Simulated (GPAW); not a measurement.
Zn2Ir3 (slab)

Input file:

```
import numpy as np
from ase import Atoms
from ase.dft.bandgap import bandgap
from ase.io import write
from ase.units import Bohr
from gpaw import GPAW, PW
from gpaw.elf import elf_from_dft_calculation

atoms = Atoms(['Ir', 'Zn', 'Ir', 'Zn', 'Ir'],
              cell=[[2.7771790596, 0, 0.0],
                    [-1.3885895298, 2.4051076165, 0.0],
                    [0.0, 0.0, 23.32772414]],
              scaled_positions=[[0.0, 0.0, 0.3215058595],
                                [0.66666667, 0.33333334, 0.4107529298],
                                [0.0, 0.0, 0.5],
                                [0.66666667, 0.33333334, 0.5892470702],
                                [0.0, 0.0, 0.6784941405]],
              pbc=True)
atoms.pbc = (True, True, False)

calc = GPAW(mode=PW(450),
            xc='PBE',
            kpts={'size': (11, 11, 1), 'gamma': True},
            occupations={'name': 'fermi-dirac', 'width': 0.05},
            nbands=57,
            convergence={'density': 1e-05, 'energy': 1e-05},
            maxiter=150,
            poissonsolver={'dipolelayer': 'xy'},
            txt='gpaw.txt')
atoms.calc = calc
energy = atoms.get_potential_energy()
forces = atoms.get_forces()
calc.write('gs.gpw')
write('result.traj', atoms)
print(f'Energy: {energy:.6f} eV')
print('Forces (eV/A):')
print(forces.round(4))
print('Fermi level:', round(calc.get_fermi_level(), 4), 'eV')
print(f'Gap: {bandgap(calc)[0]:.4f} eV, direct: {bandgap(calc, direct=True)[0]:.4f} eV')

v = calc.get_electrostatic_potential().mean(axis=(0, 1))
z = np.arange(len(v)) * atoms.cell[2, 2] / len(v)
ef = calc.get_fermi_level()
np.savetxt('planar.dat', np.c_[z, v], fmt='%.4f')
below, above = np.interp([1.5, atoms.cell[2, 2] - 1.5], z, v) - ef
print(f'Work functions: bottom {below:.4f} eV, top {above:.4f} eV')
print('Dipole moment:', *calc.get_dipole_moment().round(5), 'e A')

# fields on the real-space grid
write('density.cube', atoms, data=calc.get_pseudo_density() * Bohr**3)
write('potential.cube', atoms, data=calc.get_electrostatic_potential())
write('elf.cube', atoms, data=elf_from_dft_calculation(calc).data)
```

Command:

```sh
OMP_NUM_THREADS=1 python run.py
```

Not relaxed (largest force 0.5 eV/Å).

Level of theory: GPAW Kohn-Sham DFT of a periodic cell, PBE, GPAW PAW data sets (gpaw-data 1.2.1) in GPAW.

Question: What can the converged valence pseudo-density and electron localisation function tell about the bonding?

Answer: Zn–Ir (2.63 Å): the density is about 0.39 e/Å³ at the midpoint; the ELF is about 0.35 at the midpoint.

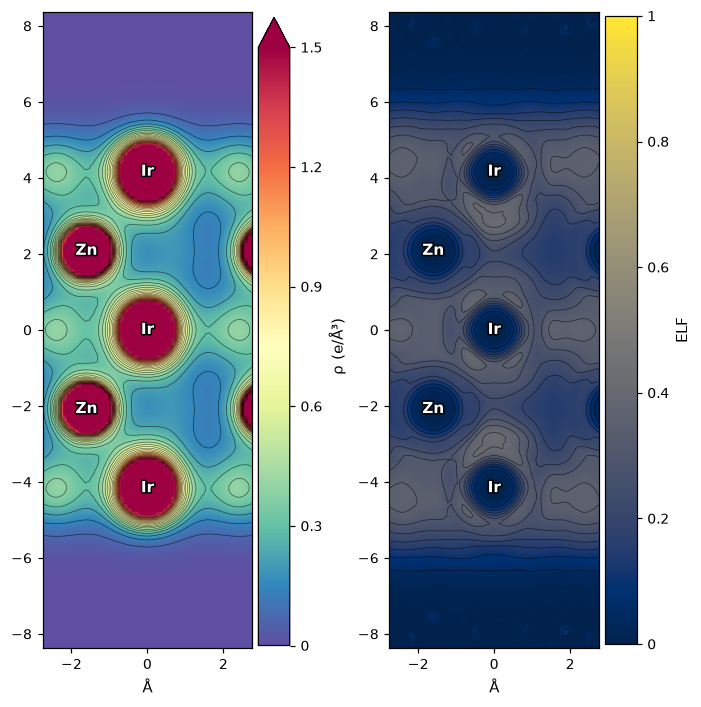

Computed valence pseudo-density and electron localisation function on the (110) plane of the calculation cell, a cut from vacuum to vacuum, in this order. 

Core electrons are frozen (PAW), and the valence fields are smoothed inside the atomic spheres.

Run time: a run of the PBE single point behind this (5 atoms in its input) took 70 s (wall time) on one thread of Arm Neoverse V2. The host was shared with other jobs, which can slow a run.
